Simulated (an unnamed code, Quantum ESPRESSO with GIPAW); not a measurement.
**31P and 27Al NMR of AlPO4, calculated**

The task is to compute NMR shifts of AlPO4 site by site and to simulate its spectra.

Program: Quantum ESPRESSO with GIPAW 8.0dev (patched build). Level of theory: DFT, PBEsol, plane-wave PAW (pslibrary 1.0.0 recipes), scalar-relativistic, GIPAW; a patched development version of the program. Results are calculated unless marked as measured.

**1. The starting structure**

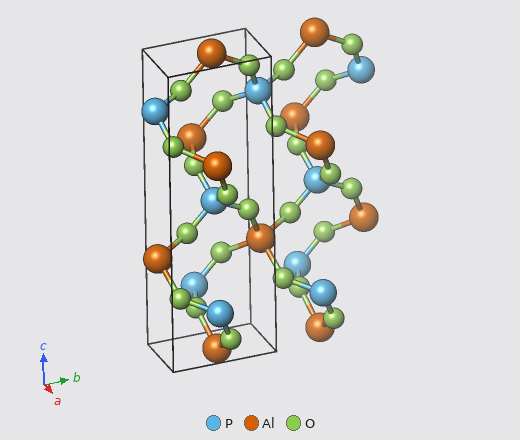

The cell as given, slightly off an axis (phosphorus blue, aluminium orange, oxygen green). 1×2×1 cells are drawn. Some periodic images of atoms are drawn too.

The cell is an entry of the Crystallography Open Database; it need not be the form that is stable at ambient conditions.

This structure had its atoms relaxed beforehand (DFT, PBEsol, plane-wave PAW (pslibrary 1.0.0 recipes), Quantum ESPRESSO with GIPAW), starting from the database entry, since shieldings follow bond lengths closely.

**2. Self-consistent run**

GIPAW is a response on top of the ground state, so the wavefunctions come first. Their errors pass straight into the induced current, hence the tight threshold. No empty states are asked for: the response is solved without them. The mesh has a spacing of 0.50 Å⁻¹ at most. The PAW files were made with ld1.x from the pslibrary 1.0.0 recipes, with GIPAW reconstruction switched on.

Contents of run_scf.py:

```python
from ase import Atoms
from ase.calculators.espresso import Espresso, EspressoProfile

atoms = Atoms(
    ['P', 'P', 'P', 'Al', 'Al', 'Al', 'O', 'O', 'O', 'O', 'O', 'O', 'O', 'O', 'O', 'O', 'O', 'O'],
    cell=[
        [4.92700000, 0.00000000, 0.00000000],
        [-2.46350000, 4.26690716, 0.00000000],
        [0.00000000, 0.00000000, 10.91800000],
    ],
    scaled_positions=[
        [0.53826055, 0.53826055, 0.50000000],
        [-0.00000000, 0.46173945, 0.16666667],
        [0.46173945, 0.00000000, 0.83333333],
        [0.53820233, 0.53820233, 0.00000000],
        [-0.00000000, 0.46179767, 0.66666667],
        [0.46179767, -0.00000000, 0.33333333],
        [0.58678710, 0.88693639, 0.93921000],
        [0.11306361, 0.69985071, 0.27254334],
        [0.30014929, 0.41321290, 0.60587667],
        [0.88693639, 0.58678710, 0.06079000],
        [0.69985071, 0.11306361, 0.72745666],
        [0.41321290, 0.30014929, 0.39412333],
        [0.58862770, 0.85446428, 0.45319907],
        [0.14553572, 0.73416341, 0.78653241],
        [0.26583659, 0.41137230, 0.11986574],
        [0.85446428, 0.58862770, 0.54680093],
        [0.73416341, 0.14553572, 0.21346759],
        [0.41137230, 0.26583659, 0.88013426],
    ],
    pbc=True,
)
atoms.calc = Espresso(
    profile=EspressoProfile(command='mpirun -np 8 pw.x -nk 4', pseudo_dir='./'),
    pseudopotentials={
        'P': 'P.pbesol-n-kjpaw_psl.1.0.0-gipaw.UPF',
        'Al': 'Al.pbesol-n-kjpaw_psl.1.0.0-gipaw.UPF',
        'O': 'O.pbesol-n-kjpaw_psl.1.0.0-gipaw.UPF',
    },
    input_data={
        'control': {'calculation': 'scf', 'prefix': 'x', 'outdir': './tmp/'},
        'system': {'ecutwfc': 55, 'ecutrho': 330, 'nbnd': 48},
        'electrons': {'conv_thr': 1.0e-10, 'mixing_beta': 0.7, 'electron_maxstep': 100},
    },
    kpts=(3, 3, 2),
    koffset=(0, 0, 0),
)
print('energy', atoms.get_potential_energy(), 'eV')
```

ASE writes espresso.pwi from it and starts pw.x, whose log goes to espresso.pwo.

Command:

```bash
$ python run_scf.py
```

The log of the run:

```text
Warning: card &CELL ignored
Warning: card &FCP ignored
Warning: card &RISM ignored

     using ibrav=0 with symmetry is DISCOURAGED, use correct ibrav instead

     bravais-lattice index     =            0
     lattice parameter (alat)  =       9.3107  a.u.
     unit-cell volume          =    1548.9430 (a.u.)^3
     number of atoms/cell      =           18
     number of atomic types    =            3
     number of electrons       =        96.00
     number of Kohn-Sham states=           48
     kinetic-energy cutoff     =      55.0000  Ry
     charge density cutoff     =     330.0000  Ry
     scf convergence threshold =      1.0E-10
     mixing beta               =       0.7000
     number of iterations used =            8  plain     mixing
     Exchange-correlation= SLA-PW-PSX-PSC
                           (   1   4  10   8   0   0   0)
[...]
P                 5.00    30.97376     P ( 1.00)
     Al                3.00    26.98154     Al( 1.00)
     O                 6.00    15.99900     O ( 1.00)

      6 Sym. Ops. (no inversion) found ( 4 have fractional translation)
[...]
number of k points=     6
[...]
Dense  grid:   156743 G-vectors     FFT dimensions: (  54,  54, 120)

     Smooth grid:    85243 G-vectors     FFT dimensions: (  45,  45, 108)

     Check: negative core charge=   -0.000003

     Initial potential from superposition of free atoms

     starting charge      95.9930, renormalised to      96.0000
     Starting wfcs are   72 randomized atomic wfcs

     Self-consistent Calculation

     iteration #  1     ecut=    55.00 Ry     beta= 0.70
     Davidson diagonalization with overlap
     ethr =  1.00E-02,  avg # of iterations =  2.0

     total energy              =    -770.11772058 Ry
     estimated scf accuracy    <       5.72654809 Ry

     iteration #  2     ecut=    55.00 Ry     beta= 0.70
     Davidson diagonalization with overlap
     ethr =  5.97E-03,  avg # of iterations =  7.2

     total energy              =    -773.80420063 Ry
     estimated scf accuracy    <       2.24951398 Ry

     iteration #  3     ecut=    55.00 Ry     beta= 0.70
     Davidson diagonalization with overlap
     ethr =  2.34E-03,  avg # of iterations =  2.5

     total energy              =    -773.78681347 Ry
     estimated scf accuracy    <       0.63817810 Ry

[...]
total energy              =    -774.30288420 Ry
[...]
iteration # 39     ecut=    55.00 Ry     beta= 0.70
     Davidson diagonalization with overlap
     ethr =  1.65E-13,  avg # of iterations =  2.0

     total energy              =    -774.30288420 Ry
     estimated scf accuracy    <          2.3E-10 Ry

     iteration # 40     ecut=    55.00 Ry     beta= 0.70
     Davidson diagonalization with overlap
     ethr =  1.65E-13,  avg # of iterations =  3.7

     End of self-consistent calculation
     [one-electron energies left out]

!    total energy              =    -774.30288420 Ry
     total all-electron energy =     -5305.285709 Ry
     estimated scf accuracy    <          9.9E-11 Ry

     The total energy is the sum of the following terms:
     one-electron contribution =    -213.83865791 Ry
     hartree contribution      =     160.31361755 Ry
     xc contribution           =    -111.32158476 Ry
     ewald contribution        =    -275.86015710 Ry
     one-center paw contrib.   =    -333.59610197 Ry

     convergence has been achieved in  40 iterations
[...]
JOB DONE.
```

The job ended after 2.2 min (8 MPI ranks of Arm Neoverse V1, shared host; peak memory 1.5 GiB).

It converged in 40 cycles to an estimated accuracy of 1e-10 Ry, on 6 irreducible k-points.

**3. Magnetic response**

The job finds the current that a weak uniform field induces (applied as a long wave, q_gipaw) and the field that this current makes at each nucleus. On atoms with p or d valence electrons much of the paramagnetic part arises close to the nucleus, where the PAW partial waves rebuild the true states. pawproj makes the reconstruction use the PAW data sets' own projectors.

Contents of nmr.in:

```
&inputgipaw
  job = 'nmr'
  prefix = 'x'
  tmp_dir = './tmp/'
  restart_mode = 'from_scratch'
  verbosity = 'low'
  q_gipaw = 0.01
  spline_ps = .true.
  conv_threshold = 1.0d-11
  use_nmr_macroscopic_shape = .false.
  pawproj(1) = .true.
  pawproj(2) = .true.
  pawproj(3) = .true.
/
```

Command:

```bash
$ mpirun -np 8 gipaw.x -in nmr.in > nmr.out
```

The log of the run:

```text
[banner, memory and clock lines left out]
[a note of our patched build left out]

     Parallelizing q-star over 1 images

     IMPORTANT: XC functional enforced from input :
     Exchange-correlation= PBESOL
                           (   1   4  10   8   0   0   0)
     Any further DFT definition will be discarded
     Please, verify this is what you really want

     Check: negative core charge=   -0.000003
[...]
WARNING: some symmetry operations do not permute x, y and z, so the susceptibility and the shape term are
     wrong: all shieldings move alike (in wurtzite BN nosym gave 13 and 6 ppm more at 3 and 6 points an axis).
     Run pw.x with nosym, and raise the mesh until the susceptibility stays

     alpha_pv=     40.4893 eV

     spline_ps is .false., expect some extrapolation errors

     q-space interpolation up to    66.00 Rydberg

     GIPAW job: nmr
     NMR macroscopic correction: no
[...]
Computing the magnetic susceptibility     isolve=0    ethr=  0.1000E-10
     Starting from scratch
     k-point #    1 of     6      pool #  1    cpu time:       1.4
[...]
End of magnetic susceptibility calculation

     f-sum rule (1st term):
           -90.8431         -0.0000          0.0000
             0.0000        -90.8431          0.0000
             0.0000         -0.0000        -90.8342

     f-sum rule (2nd term):
            -2.1967          0.0000          0.0000
            -0.0000         -2.1967         -0.0000
             0.0000         -0.0000         -2.1926

     f-sum rule (should be   -93.0218):
           -93.0398         -0.0000          0.0000
             0.0000        -93.0398         -0.0000
             0.0000         -0.0000        -93.0269

[... susceptibilities left out ...]
     Contributions to the NMR chemical shifts: -------------------------------

     Macroscopic shape contribution in ppm:                    0.00
             0.0000          0.0000          0.0000
             0.0000          0.0000          0.0000
             0.0000          0.0000          0.0000

     Core contribution in ppm:

     Atom  1  P   pos: (  0.269130  0.466147  1.107976)  core sigma:         907.87
     Atom  2  P   pos: ( -0.230870  0.399878  0.369325)  core sigma:         907.87
     Atom  3  P   pos: (  0.461739  0.000000  1.846627)  core sigma:         907.87
     Atom  4  Al  pos: (  0.269101  0.466097  0.000000)  core sigma:         765.91
     Atom  5  Al  pos: ( -0.230899  0.399929  1.477302)  core sigma:         765.91
     Atom  6  Al  pos: (  0.461798  0.000000  0.738651)  core sigma:         765.91
     Atom  7  O   pos: (  0.143319  0.768109  2.081245)  core sigma:         270.50
     Atom  8  O   pos: ( -0.236862  0.606088  0.603943)  core sigma:         270.50
     Atom  9  O   pos: (  0.093543  0.357853  1.342594)  core sigma:         270.50
     Atom 10  O   pos: (  0.593543  0.508173  0.134708)  core sigma:         270.50
     Atom 11  O   pos: (  0.643319  0.097916  1.612010)  core sigma:         270.50
     Atom 12  O   pos: (  0.263138  0.259937  0.873359)  core sigma:         270.50
     Atom 13  O   pos: (  0.161396  0.739988  1.004268)  core sigma:         270.50
     Atom 14  O   pos: ( -0.221546  0.635804  1.742919)  core sigma:         270.50
     Atom 15  O   pos: (  0.060150  0.356259  0.265617)  core sigma:         270.50
     Atom 16  O   pos: (  0.560150  0.509767  1.211685)  core sigma:         270.50
     Atom 17  O   pos: (  0.661396  0.126038  0.473034)  core sigma:         270.50
     Atom 18  O   pos: (  0.278454  0.230221  1.950336)  core sigma:         270.50

     Bare contribution in ppm:

     Atom  1  P   pos: (  0.269130  0.466147  1.107976)  bare sigma:         -40.43
[...]
Atom  2  P   pos: ( -0.230870  0.399878  0.369325)  bare sigma:         -40.43
[...]
Atom  3  P   pos: (  0.461739  0.000000  1.846627)  bare sigma:         -40.43
[...]
Atom  4  Al  pos: (  0.269101  0.466097  0.000000)  bare sigma:         -17.87
[...]
Atom  5  Al  pos: ( -0.230899  0.399929  1.477302)  bare sigma:         -17.87
[...]
Atom  6  Al  pos: (  0.461798  0.000000  0.738651)  bare sigma:         -17.87
[...]
Atom  7  O   pos: (  0.143319  0.768109  2.081245)  bare sigma:          49.83
[...]
Atom  8  O   pos: ( -0.236862  0.606088  0.603943)  bare sigma:          49.83
[...]
Atom  9  O   pos: (  0.093543  0.357853  1.342594)  bare sigma:          49.83
[...]
Atom 10  O   pos: (  0.593543  0.508173  0.134708)  bare sigma:          49.83
[...]
Atom 11  O   pos: (  0.643319  0.097916  1.612010)  bare sigma:          49.83
[...]
Atom 12  O   pos: (  0.263138  0.259937  0.873359)  bare sigma:          49.83
[...]
Atom 13  O   pos: (  0.161396  0.739988  1.004268)  bare sigma:          50.41
[...]
Atom 14  O   pos: ( -0.221546  0.635804  1.742919)  bare sigma:          50.41
[...]
Atom 15  O   pos: (  0.060150  0.356259  0.265617)  bare sigma:          50.41
[...]
Atom  7  O   pos: (  0.143319  0.768109  2.081245)  para_oo sigma:          -3.19
[...]
Atom  8  O   pos: ( -0.236862  0.606088  0.603943)  para_oo sigma:          -3.19
[...]
Atom  9  O   pos: (  0.093543  0.357853  1.342594)  para_oo sigma:          -3.19
[...]
Atom 10  O   pos: (  0.593543  0.508173  0.134708)  para_oo sigma:          -3.19
[...]
Atom 11  O   pos: (  0.643319  0.097916  1.612010)  para_oo sigma:          -3.19
[...]
Atom 12  O   pos: (  0.263138  0.259937  0.873359)  para_oo sigma:          -3.19
[...]
Atom 13  O   pos: (  0.161396  0.739988  1.004268)  para_oo sigma:          -3.24
[...]
Atom 14  O   pos: ( -0.221546  0.635804  1.742919)  para_oo sigma:          -3.24
[...]
Atom 15  O   pos: (  0.060150  0.356259  0.265617)  para_oo sigma:          -3.24
[...]
Atom 16  O   pos: (  0.560150  0.509767  1.211685)  para_oo sigma:          -3.24
[...]
Atom 17  O   pos: (  0.661396  0.126038  0.473034)  para_oo sigma:          -3.24
[...]
Atom 18  O   pos: (  0.278454  0.230221  1.950336)  para_oo sigma:          -3.24
[...]
Paramagnetic US L_R Q_R contribution in ppm:

     Atom  1  P   pos: (  0.269130  0.466147  1.107976)  para_lq sigma:          24.03
[...]
Atom  2  P   pos: ( -0.230870  0.399878  0.369325)  para_lq sigma:          24.03
[...]
Atom  3  P   pos: (  0.461739  0.000000  1.846627)  para_lq sigma:          24.03
[...]
Atom  4  Al  pos: (  0.269101  0.466097  0.000000)  para_lq sigma:          -1.39
[...]
Atom  5  Al  pos: ( -0.230899  0.399929  1.477302)  para_lq sigma:          -1.39
[...]
Atom  6  Al  pos: (  0.461798  0.000000  0.738651)  para_lq sigma:          -1.39
[...]
Atom  7  O   pos: (  0.143319  0.768109  2.081245)  para_lq sigma:        -204.04
[...]
Atom  8  O   pos: ( -0.236862  0.606088  0.603943)  para_lq sigma:        -204.04
[...]
Atom  9  O   pos: (  0.093543  0.357853  1.342594)  para_lq sigma:        -204.04
[...]
Atom 10  O   pos: (  0.593543  0.508173  0.134708)  para_lq sigma:        -204.04
[...]
Atom 11  O   pos: (  0.643319  0.097916  1.612010)  para_lq sigma:        -204.04
[...]
Atom 12  O   pos: (  0.263138  0.259937  0.873359)  para_lq sigma:        -204.04
[...]
Atom 13  O   pos: (  0.161396  0.739988  1.004268)  para_lq sigma:        -203.84
[...]
Atom 14  O   pos: ( -0.221546  0.635804  1.742919)  para_lq sigma:        -203.84
[...]
Atom 15  O   pos: (  0.060150  0.356259  0.265617)  para_lq sigma:        -203.84
[...]
Atom 16  O   pos: (  0.560150  0.509767  1.211685)  para_lq sigma:        -203.84
[...]
Atom 17  O   pos: (  0.661396  0.126038  0.473034)  para_lq sigma:        -203.84
[...]
Atom 18  O   pos: (  0.278454  0.230221  1.950336)  para_lq sigma:        -203.84
[...]
Total NMR chemical shifts in ppm: ---------------------------------------
     (adopting the Simpson convention for anisotropy and asymmetry)-----------

     Atom  1  P   pos: (  0.269130  0.466147  1.107976)  Total sigma:         296.41
           297.7371          1.7468        -13.5828
             1.7468        299.7542          7.8420
            14.5812         -8.4184        291.7504

     P       1    anisotropy:     -7.09    eta:    0.8391
[...]
Atom  2  P   pos: ( -0.230870  0.399878  0.369325)  Total sigma:         296.41
[... its tensor is left out ...]
     Atom  3  P   pos: (  0.461739  0.000000  1.846627)  Total sigma:         296.41
[... its tensor is left out ...]
     Atom  4  Al  pos: (  0.269101  0.466097  0.000000)  Total sigma:         506.30
           508.5544         -3.4124         -4.6743
            -3.4124        504.6142          2.6987
            10.3927         -6.0003        505.7444

     Al      4    anisotropy:      8.86    eta:    0.2395
[...]
Atom  5  Al  pos: ( -0.230899  0.399929  1.477302)  Total sigma:         506.30
[... its tensor is left out ...]
     Atom  6  Al  pos: (  0.461798  0.000000  0.738651)  Total sigma:         506.30
[... its tensor is left out ...]
     Atom  7  O   pos: (  0.143319  0.768109  2.081245)  Total sigma:         175.35
           170.1355        -20.0008         32.6488
           -19.1966        164.8913        -24.2390
            34.2576        -23.5638        191.0139

     O       7    anisotropy:     82.30    eta:    0.1023
[...]
Atom  8  O   pos: ( -0.236862  0.606088  0.603943)  Total sigma:         175.35
[... its tensor is left out ...]
     Atom  9  O   pos: (  0.093543  0.357853  1.342594)  Total sigma:         175.35
[... its tensor is left out ...]
     Atom 10  O   pos: (  0.593543  0.508173  0.134708)  Total sigma:         175.35
[... its tensor is left out ...]
     Atom 11  O   pos: (  0.643319  0.097916  1.612010)  Total sigma:         175.35
[... its tensor is left out ...]
     Atom 12  O   pos: (  0.263138  0.259937  0.873359)  Total sigma:         175.35
[... its tensor is left out ...]
     Atom 13  O   pos: (  0.161396  0.739988  1.004268)  Total sigma:         177.28
           158.7159        -29.4047         12.0993
           -27.0276        209.0558        -28.0626
            13.1350        -27.3570        164.0575

     O      13    anisotropy:     86.29    eta:    0.0850
[...]
Atom 14  O   pos: ( -0.221546  0.635804  1.742919)  Total sigma:         177.28
[... its tensor is left out ...]
     Atom 15  O   pos: (  0.060150  0.356259  0.265617)  Total sigma:         177.28
[... its tensor is left out ...]
     Atom 16  O   pos: (  0.560150  0.509767  1.211685)  Total sigma:         177.28
[... its tensor is left out ...]
     Atom 17  O   pos: (  0.661396  0.126038  0.473034)  Total sigma:         177.28
[... its tensor is left out ...]
     Atom 18  O   pos: (  0.278454  0.230221  1.950336)  Total sigma:         177.28
[... its tensor is left out ...]
```

Run time: 8.1 min. Hardware: 8 MPI ranks; peak memory 1.1 GiB.

The f-sum rule is met to 0.018 of 93.0 (0.02 %). Converged shieldings require that this miss be small, but a small miss does not prove them. gipaw.x warns that with these symmetry operations the susceptibility and the shape term are unreliable; the other terms are not touched.

From the symmetric part of each tensor, with principal values σ11 ≤ σ22 ≤ σ33: σ_iso is their mean, the span is σ33 − σ11 and the skew 3(σ_iso − σ22)/span. (gipaw.x prints an anisotropy in another convention.)

```csv
site,atom no.,atoms in cell,σ_iso (ppm),span (ppm),skew
P,1,3,296.4,9.1,-0.13
Al,4,3,506.3,9.6,0.70
O(1),7,6,175.3,85.1,0.87
O(2),13,6,177.3,88.7,0.89
```

The macroscopic shape term is switched off. For a spherical sample the valence susceptibility of this run would add about 8 ppm to every site, a rough estimate, since the susceptibility converges slowly and lacks part of the PAW terms, above all in hexagonal and trigonal cells. Differences within the crystal don't depend on it, but shieldings of different compounds can't be compared to better than a few ppm without it.

In this run the largest span is that of O(2) (site symmetry 1), with principal values 146.1, 151.0 and 234.8 ppm.

[end of part 1 of 2]

[Banner, clock, file and message-heading lines were taken out of the pw.x and gipaw.x logs.]

[Logs are printed without paths, hosts, clocks, repeated set-up lines and the standing remarks that a program may print on its own settings, such as how far it seeks lower states.]

[Hosts, paths, dates, database ids (printed as entryN), source tags and the programs' standing remarks are cut or masked in the printed files.]

[Where no reference line passes its bar on scatter, no shift is given, so a measured shift of this compound may stand uncompared.]
